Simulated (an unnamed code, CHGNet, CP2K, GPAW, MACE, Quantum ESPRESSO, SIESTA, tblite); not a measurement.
# CP2K runs on I-4 (COD entry) Al2CdS4, size series (56 atoms)

Wanted: CP2K inputs and outputs for I-4 (COD entry) Al2CdS4, size series (56 atoms), checked against a plane-wave reference.

Main program and level: CP2K 2026.2; the method is named at each step.

## (1) The starting structure

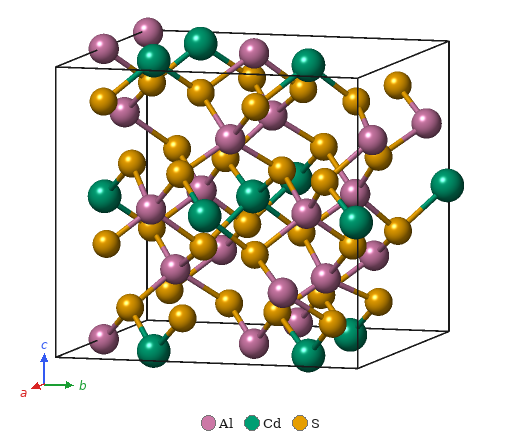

The cell as given, slightly off an axis (aluminium pink, cadmium teal, sulfur orange). Bonds to atoms that aren't drawn are left out. Some periodic images of atoms are drawn too.

The cell holds 56 atoms: 16 Al, 8 Cd and 32 S. Cell: a = 11.128 Å, b = 11.128 Å, c = 10.320 Å, α = 90.0°, β = 90.0°, γ = 90.0°. It derives from Al2CdS4 (I-4 (measured, COD)), repeated 2×2×1. I-4 (COD entry) Al2CdS4 (cell 5.564, 5.564, 10.32, 90, 90, 90), 2 x 2 x 1 conventional cells; every coordinate displaced by a Gaussian of 0.08 Å. Then every atom was moved at random, 0.03 Å r.m.s. a Cartesian component.

The yardstick, on the same geometry:

| Property | Result |
| --- | --- |
| method | Kohn-Sham DFT, PBE, PAW, plane waves (unnamed code); cutoff 420 eV, Γ point, fermi-dirac smearing of 0.05 eV; PAW set soft_2 |
| r.m.s. force component | 1.254 eV/Å |
| longest force | 4.442 eV/Å |
| pressure | 1.232 GPa |
| gap (highest filled to lowest empty level) | 2.17 eV |
| SCF cycles | 7 |
| time | 4.5 s on 8 threads of Arm Neoverse V2, shared host |
| CPU time | 32 s |

## (2) PBE, DZVP-MOLOPT-SR, 350/50 Ry, diagonalisation

Method: Kohn-Sham DFT, PBE, GTH-PBE pseudopotentials, Gaussian and plane waves, DZVP-MOLOPT-SR-GTH, diagonalisation.

Contents of input.inp:

```
&GLOBAL
  PROJECT cell
  RUN_TYPE ENERGY_FORCE
  PRINT_LEVEL LOW
&END GLOBAL
&FORCE_EVAL
  METHOD QS
  STRESS_TENSOR ANALYTICAL
  &DFT
    BASIS_SET_FILE_NAME BASIS_MOLOPT
    POTENTIAL_FILE_NAME GTH_POTENTIALS
    &MGRID
      CUTOFF 350
      REL_CUTOFF 50
    &END MGRID
    &QS
      EPS_DEFAULT 1.0E-12
    &END QS
    &SCF
      SCF_GUESS ATOMIC
      EPS_SCF 1.0E-06
      MAX_SCF 200
      ADDED_MOS 30
      &DIAGONALIZATION
        ALGORITHM STANDARD
      &END DIAGONALIZATION
      &SMEAR ON
        METHOD FERMI_DIRAC
        ELECTRONIC_TEMPERATURE [K] 580
      &END SMEAR
      &MIXING
        METHOD BROYDEN_MIXING
        ALPHA 0.15
        NBROYDEN 8
      &END MIXING
      &PRINT
        &RESTART OFF
        &END RESTART
      &END PRINT
    &END SCF
    &XC
      &XC_FUNCTIONAL PBE
      &END XC_FUNCTIONAL
    &END XC
    &PRINT
      &MULLIKEN ON
      &END MULLIKEN
      &LOWDIN ON
      &END LOWDIN
      &HIRSHFELD ON
      &END HIRSHFELD
      &MO ON
        EIGENVALUES T
        OCCUPATION_NUMBERS T
        MO_INDEX_RANGE 157 180
        &EACH
          QS_SCF 0
        &END EACH
        ADD_LAST NUMERIC
      &END MO
    &END PRINT
  &END DFT
  &SUBSYS
    &CELL
      A 11.12800 0.00000 0.00000
      B 0.00000 11.12800 0.00000
      C 0.00000 0.00000 10.32000
    &END CELL
    &TOPOLOGY
      COORD_FILE_NAME structure.xyz
      COORD_FILE_FORMAT XYZ
    &END TOPOLOGY
    &KIND Al
      BASIS_SET DZVP-MOLOPT-SR-GTH-q3
      POTENTIAL GTH-PBE-q3
    &END KIND
    &KIND Cd
      BASIS_SET DZVP-MOLOPT-SR-GTH-q12
      POTENTIAL GTH-PBE-q12
    &END KIND
    &KIND S
      BASIS_SET DZVP-MOLOPT-SR-GTH-q6
      POTENTIAL GTH-PBE-q6
    &END KIND
  &END SUBSYS
  &PRINT
    &FORCES ON
    &END FORCES
    &STRESS_TENSOR ON
    &END STRESS_TENSOR
  &END PRINT
&END FORCE_EVAL
```

Contents of structure.xyz:

```xyz
56

Al 0.09704 2.78990 2.60931
Al 2.74472 0.00445 7.71926
Al 0.12908 0.07767 10.23610
Al 2.75106 2.84365 5.03998
Cd 2.79279 2.81928 10.26396
Cd 11.12121 11.06702 5.18745
S 1.55247 1.29775 1.29960
S 4.24533 4.30954 1.25894
S 1.37642 4.28383 8.93093
S 4.04603 1.40591 8.97572
S 4.03546 4.11291 6.38261
S 1.27961 1.49594 6.29345
S 4.17556 1.43829 3.83563
S 1.44775 4.13294 3.73336
Al 0.01758 8.37304 2.59496
Al 2.68196 5.43024 7.78737
Al 0.06298 5.57691 0.12745
Al 2.90808 8.54953 5.13957
Cd 2.85978 8.35713 0.11703
Cd 11.10997 5.48176 5.22223
S 1.43996 6.85819 1.31446
S 4.10979 9.77862 1.48835
S 1.41570 9.66489 8.86116
S 4.12849 7.00585 8.95023
S 4.16098 9.79053 6.65207
S 1.36385 6.92607 6.57436
S 4.07674 6.92418 3.84585
S 1.40914 9.67502 3.68713
Al 5.53896 2.71768 2.56473
Al 8.61051 10.90399 7.81389
Al 5.60540 0.09937 10.31257
Al 8.49589 2.71390 5.04080
Cd 8.38183 2.77933 0.00031
Cd 5.45328 0.08435 5.05525
S 7.03512 1.50540 1.33242
S 9.72242 4.24722 1.37225
S 6.94131 4.07863 9.05487
S 9.71141 1.33391 8.96983
S 9.64408 4.13617 6.48643
S 6.91294 1.53544 6.44030
S 9.54415 1.39345 3.89281
S 7.09966 4.22608 3.60674
Al 5.57257 8.27400 2.44501
Al 8.38384 5.59994 7.62679
Al 5.53907 5.61975 0.02291
Al 8.39318 8.41266 5.08229
Cd 8.32308 8.46351 0.03406
Cd 5.48978 5.56378 5.24968
S 6.78875 6.85396 1.33293
S 9.78329 9.79876 1.38247
S 6.86141 9.78441 8.93908
S 9.86575 6.97670 8.99966
S 9.80099 9.51155 6.42048
S 6.95200 7.07407 6.40480
S 9.62694 6.88100 3.71272
S 7.02600 9.70417 3.83264
```

Run with:

```
> OMP_NUM_THREADS=2 cp2k.psmp -i input.inp > output.txt
```

Numbers of over 12 decimals in the logs are rounded to 6 here.

The program printed:

```text
CP2K| version string:                                       CP2K version 2026.2
 CP2K| Input file name                                                 input.inp
 GLOBAL| Basis set file name                                        BASIS_MOLOPT
 GLOBAL| Potential file name                                      GTH_POTENTIALS
 GLOBAL| Run type                                                   ENERGY_FORCE
 GLOBAL| Total number of message passing processes                             1
 GLOBAL| Number of threads for this process                                    2
 TOTAL NUMBERS AND MAXIMUM NUMBERS
  Total number of            - Atomic kinds:                                   3
                             - Atoms:                                         56
                             - Shell sets:                                    56
                             - Shells:                                       296
                             - Primitive Cartesian functions:                232
                             - Cartesian basis functions:                    912
                             - Spherical basis functions:                    824
  Maximum angular momentum of- Orbital basis functions:                        3
                             - Local part of the GTH pseudopotential:          0
                             - Non-local part of the GTH pseudopotential:      4
 SCF PARAMETERS         Density guess:                                    ATOMIC
                        max_scf:                                             200
                        eps_scf:                                        1.00E-06
                        added MOs                                        30    0
                        Mixing method:                            BROYDEN_MIXING
                                                charge density mixing in g-space
                        Smear method:                                FERMI_DIRAC
                        Electronic temperature [K]:                        580.0
                        Electronic temperature [a.u.]:                  1.84E-03
                        Accuracy threshold:                             1.00E-10
 Extrapolation method: initial_guess
 Number of electrons:                                                        336
 Number of occupied orbitals:                                                168
 Number of molecular orbitals:                                               198
 Number of orbital functions:                                                824
 Number of independent orbital functions:                                    824
 SCF WAVEFUNCTION OPTIMIZATION
  Step     Update method      Convergence         Total energy    Change
     1 NoMix/Diag. 0.15E+00     1.76666060      -731.0963297758 -7.31E+02
     2 Broy./Diag. 0.15E+00     0.04935941      -723.4072913987  7.69E+00
     3 Broy./Diag. 0.15E+00     0.14103649      -727.3791777237 -3.97E+00
     4 Broy./Diag. 0.15E+00     0.01348490      -731.5622120570 -4.18E+00
[...]
16 Broy./Diag. 0.15E+00     0.00000355      -729.9905790849  1.06E-04
    17 Broy./Diag. 0.15E+00     0.00000085      -729.9905273111  5.18E-05
  *** SCF run converged in    17 steps ***
  Electronic density on regular grids:       -336.0000000000        0.0000000000
  Core density on regular grids:              335.9999999995       -0.0000000005
  Total charge density on r-space grids:       -0.0000000005
  Total charge density g-space grids:          -0.0000000005
  Overlap energy of the core charge distribution:               6.81625e-08
  Self energy of the core charge distribution:              -1454.876412
  Core Hamiltonian energy:                                    385.974635
  Hartree energy:                                             477.485259
  Exchange-correlation energy:                               -138.574009
  Electronic entropic energy:                                  -1.2934e-10
  Fermi energy:                                                 0.153402
  Total energy:                                              -729.990527
  Total energy (extrapolated to T->0):                       -729.990527
 MO| EIGENVALUES AND OCCUPATION NUMBERS
 MO|
 MO|  Index      Eigenvalue [a.u.]        Eigenvalue [eV]             Occupation
 MO|    157               0.090731               2.468904               2.000000
 MO|    158               0.091611               2.492863               2.000000
 MO|    159               0.094097               2.560521               2.000000
[...]
MO|    179               0.249897               6.800050               0.000000
 MO|    180               0.252266               6.864506               0.000000
 MO| Sum:                                                             336.000000
 MO| E(Fermi):            0.153402 a.u.          4.174274 eV
 !-----------------------------------------------------------------------------!
                     Mulliken Population Analysis
 #  Atom  Element  Kind  Atomic population                           Net charge
       1     Al       1          2.683862                              0.316138
       2     Al       1          2.735435                              0.264565
       3     Al       1          2.605446                              0.394554
[...]
# Total charge                            336.000000                 -0.000000
 !-----------------------------------------------------------------------------!
 !-----------------------------------------------------------------------------!
                           Hirshfeld Charges
  #Atom  Element  Kind  Ref Charge     Population                    Net charge
      1       Al     1       3.000          2.349                         0.651
      2       Al     1       3.000          2.381                         0.619
      3       Al     1       3.000          2.374                         0.626
[...]
55       S      3       6.000          5.907                         0.093
     56       S      3       6.000          5.898                         0.102
  Total Charge                                                           -0.000
 !-----------------------------------------------------------------------------!
 LOWDIN POPULATION ANALYSIS
 #  Atom  Element  Kind  Atomic population                           Net charge
[...]
55     S        3          5.491396                              0.508604
      56     S        3          5.476542                              0.523458
 # Total charge                            336.000000                 -0.000000
 ENERGY| Total FORCE_EVAL ( QS ) energy [hartree]           -729.990537
 FORCES| Atomic forces [hartree/bohr]
 FORCES|   Atom     x               y               z               |f|
 FORCES|      1 -2.11153349E-02 -1.30710699E-02 -1.37148166E-02   2.83691105E-02
 FORCES|      2 -1.47465644E-02  1.24689433E-02 -1.87113813E-04   1.93124499E-02
 FORCES|      3 -3.93430250E-03 -1.63181231E-02  3.52486760E-03   1.71518095E-02
[...]
FORCES|     55  7.28158912E-04  3.68539144E-02 -5.18845081E-03   3.72244710E-02
 FORCES|     56 -3.60525599E-03 -2.18834283E-02 -2.22765467E-02   3.14344849E-02
 FORCES| Sum    -3.62111527E-04  3.55429034E-06 -3.79262098E-04
 FORCES| Total atomic force                                       5.24382618E-04
 STRESS| Analytical stress tensor [bar]
 STRESS|                        x                   y                   z
 STRESS|      x        9.37132010083E+03   6.86948594301E+03  -1.43263334237E+03
 STRESS|      y        6.86948594301E+03   1.11057359598E+04   6.00869638746E+03
 STRESS|      z       -1.43263334237E+03   6.00869638746E+03   2.40036318217E+04
 STRESS| 1/3 Trace                                             1.48268959608E+04
```

Banners, paths, timers and routine set-up lines are dropped from the logs unmarked, and long logs keep their key lines alone; longer cuts are marked.

Numbers from this run, and their distance from the reference:

- r.m.s. force component: 1.312 eV/Å
- r.m.s. difference of force components: 84.7 meV/Å
- longest difference of force vectors: 325.7 meV/Å
- force difference over r.m.s. force: 6.756 %
- slope of forces against the reference's: 1.046
- correlation of force components: 0.9989
- gap (highest filled to lowest empty level): 2.115 eV
- gap difference: -0.0547 eV
- pressure: 1.483 GPa
- pressure difference: 0.251 GPa

Length of the force difference by element (eV/Å):

```
element  atoms   mean   most
     Al     16  0.027  0.061
     Cd      8  0.099   0.18
      S     32   0.18   0.33
```

Levels nearest the highest filled one (eV from it): -0.64, -0.61, -0.55, -0.48, -0.45, -0.38, -0.33, -0.31, -0.29, -0.09, -0.06, 0.00, 2.12, 2.63, 2.78, 2.86, 2.94, 3.01, 3.28, 3.35, 3.51, 3.63, 3.69, 3.76.

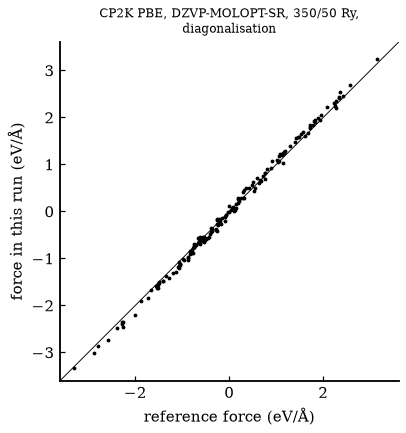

Force components against those of the reference; the line marks equality.

A closer look about Al32, which bears the longest force: 10 atoms, nearest first, numbered in the order of the input, with positions taken from that point.

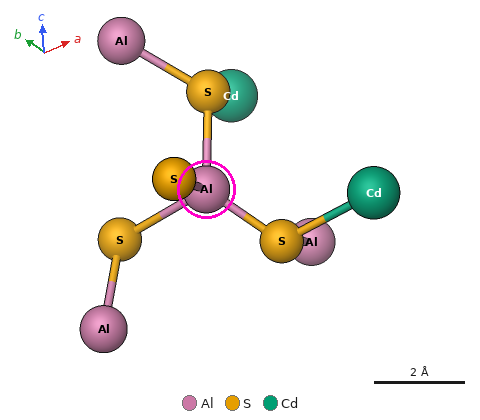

The atoms of the table, within 3.9 Å (arrows a, b, c point along x, y, z); some may hide others; the central atom is ringed.

```
atom      x      y      z  distance (Å)  bonds  Mulliken charge (e)     Fx     Fy  Fz (eV/Å)
Al32   0.00   0.00   0.00          0.00      4                 0.28  -3.34   2.25       1.93
 S41   1.05  -1.32  -1.15          2.04      3                -0.08   2.20  -0.69      -2.87
 S39   1.15   1.42   1.45          2.33      3                -0.15  -0.98  -1.21       0.70
 S40  -1.58  -1.18   1.40          2.42      3                -0.20   2.31  -0.16       0.56
 S42  -1.40   1.51  -1.43          2.51      3                -0.20  -0.35  -1.58       0.49
 Al1   2.73   0.08  -2.43          3.66      4                 0.32  -1.09  -0.67      -0.71
Cd20   2.61   2.77   0.18          3.81      4                -0.05   0.29   0.82      -0.60
 Cd6   2.63  -2.77   0.15          3.82      4                -0.10  -0.38  -0.41      -1.15
Al29  -2.96   0.00  -2.48          3.86      4                 0.32   0.92   1.77      -0.07
Al44  -0.11   2.89   2.59          3.88      4                 0.39  -0.75   0.29       1.05
```

Forces lie 6.8 % from the reference's.

## (3) GFN1-xTB, diagonalisation

Method: GFN1-xTB tight binding (the program's own implementation), diagonalisation.

Contents of input.inp:

```
&GLOBAL
  PROJECT cell
  RUN_TYPE ENERGY_FORCE
  PRINT_LEVEL LOW
&END GLOBAL
&FORCE_EVAL
  METHOD QS
  STRESS_TENSOR ANALYTICAL
  &DFT
    &QS
      METHOD XTB
      &XTB
        GFN_TYPE 1
        DO_EWALD T
        CHECK_ATOMIC_CHARGES F
      &END XTB
    &END QS
    &SCF
      SCF_GUESS ATOMIC
      EPS_SCF 1.0E-06
      MAX_SCF 200
      ADDED_MOS 42
      &DIAGONALIZATION
        ALGORITHM STANDARD
      &END DIAGONALIZATION
      &SMEAR ON
        METHOD FERMI_DIRAC
        ELECTRONIC_TEMPERATURE [K] 580
      &END SMEAR
      &MIXING
        METHOD BROYDEN_MIXING
        ALPHA 0.15
        NBROYDEN 8
      &END MIXING
      &PRINT
        &RESTART OFF
        &END RESTART
      &END PRINT
    &END SCF
    &PRINT
      &MULLIKEN ON
      &END MULLIKEN
    &END PRINT
  &END DFT
  &SUBSYS
    &CELL
      A 11.12800 0.00000 0.00000
      B 0.00000 11.12800 0.00000
      C 0.00000 0.00000 10.32000
    &END CELL
    &COORD
      Al 0.09704 2.78990 2.60931
      Al 2.74472 0.00445 7.71926
      Al 0.12908 0.07767 10.23610
      Al 2.75106 2.84365 5.03998
      Cd 2.79279 2.81928 10.26396
      Cd 11.12121 11.06702 5.18745
      S 1.55247 1.29775 1.29960
      S 4.24533 4.30954 1.25894
      S 1.37642 4.28383 8.93093
      S 4.04603 1.40591 8.97572
      S 4.03546 4.11291 6.38261
      S 1.27961 1.49594 6.29345
      S 4.17556 1.43829 3.83563
      S 1.44775 4.13294 3.73336
      Al 0.01758 8.37304 2.59496
      Al 2.68196 5.43024 7.78737
      Al 0.06298 5.57691 0.12745
      Al 2.90808 8.54953 5.13957
      Cd 2.85978 8.35713 0.11703
      Cd 11.10997 5.48176 5.22223
[... 32 atom lines left out ...]
      S 9.80099 9.51155 6.42048
      S 6.95200 7.07407 6.40480
      S 9.62694 6.88100 3.71272
      S 7.02600 9.70417 3.83264
    &END COORD
  &END SUBSYS
  &PRINT
    &FORCES ON
    &END FORCES
    &STRESS_TENSOR ON
    &END STRESS_TENSOR
  &END PRINT
&END FORCE_EVAL
```

Run with:

```
> OMP_NUM_THREADS=1 cp2k.psmp -i input.inp > output.txt
```

The program printed:

```text
CP2K| version string:                                       CP2K version 2026.2
 CP2K| Input file name                                                 input.inp
 GLOBAL| Basis set file name                                           BASIS_SET
 GLOBAL| Potential file name                                           POTENTIAL
 GLOBAL| Run type                                                   ENERGY_FORCE
 GLOBAL| Total number of message passing processes                             1
 GLOBAL| Number of threads for this process                                    1
[... lines left out ...]
                        Smear method:                                FERMI_DIRAC
[... lines left out ...]
 Number of electrons:                                                        256
[... lines left out ...]
  Step     Update method    Convergence         Total energy    Change
[... lines left out ...]
  *** SCF run converged in    72 steps ***
[... lines left out ...]
  Fermi energy:                                                 0.131639
  Total energy:                                              -150.449205
  Total energy (extrapolated to T->0):                       -150.449205
[... lines left out ...]
      55     S          3                 6.774368                     -0.774368
      56     S          3                 6.802911                     -0.802911
 # Total charge                         256.000000                     -0.000000
 ENERGY| Total FORCE_EVAL ( QS ) energy [hartree]           -150.449205
 FORCES| Atomic forces [hartree/bohr]
 FORCES|   Atom     x               y               z               |f|
 FORCES|      1 -1.42796634E-02 -3.00126990E-03 -9.89735456E-03   1.76316203E-02
 FORCES|      2 -2.86429477E-03  4.52007156E-03  2.44216119E-03   5.88212400E-03
 FORCES|      3  6.99870991E-04 -1.08467206E-02  4.21730407E-03   1.16587659E-02
[...]
FORCES|     55  1.62608788E-02  4.66047846E-02  1.30568999E-02   5.10578570E-02
 FORCES|     56 -1.24791768E-02 -3.25759745E-02 -1.20366030E-03   3.49051968E-02
 FORCES| Sum     7.12971349E-16  6.21724894E-15 -6.17778398E-16
 FORCES| Total atomic force                                       6.28841496E-15
 STRESS| Analytical stress tensor [bar]
 STRESS|                        x                   y                   z
 STRESS|      x       -1.98717685105E+05   6.25029155764E+03   1.68923701459E+03
 STRESS|      y        6.25029155764E+03  -2.00385265107E+05   8.02039034126E+03
 STRESS|      z        1.68923701459E+03   8.02039034126E+03  -1.50792050362E+05
 STRESS| 1/3 Trace                                            -1.83298333525E+05
```

Compared with the plane-wave run:

| Property | Result |
| --- | --- |
| r.m.s. force component | 1.172 eV/Å |
| r.m.s. difference of force components | 662.5 meV/Å |
| longest difference of force vectors | 1643 meV/Å |
| force difference over r.m.s. force | 52.84 % |
| slope of forces against the reference's | 0.7974 |
| correlation of force components | 0.8529 |
| pressure | -18.33 GPa |
| pressure difference | -19.56 GPa |

Against the first run (6.8 %), the force difference from the reference is 53 % (72 SCF steps against 17); the model has changed, so this is no error of the program alone.

The difference per atom is largest on S (1.4 eV/Å on average, against 0.56 on Al).

[end of part 1 of 4]

[Also dropped from logs without a mark: logging warnings of Python, and SIESTA's first energy breakdown and zero terms.]

[Logs are printed without paths, hosts, clocks, repeated set-up lines and the standing remarks that a program may print on its own settings, such as how far it seeks lower states.]

[Hosts, paths, dates, database ids (printed as entryN), source tags and the programs' standing remarks are cut or masked in the printed files.]

[This study's Quantum ESPRESSO runs used version 7.5.]
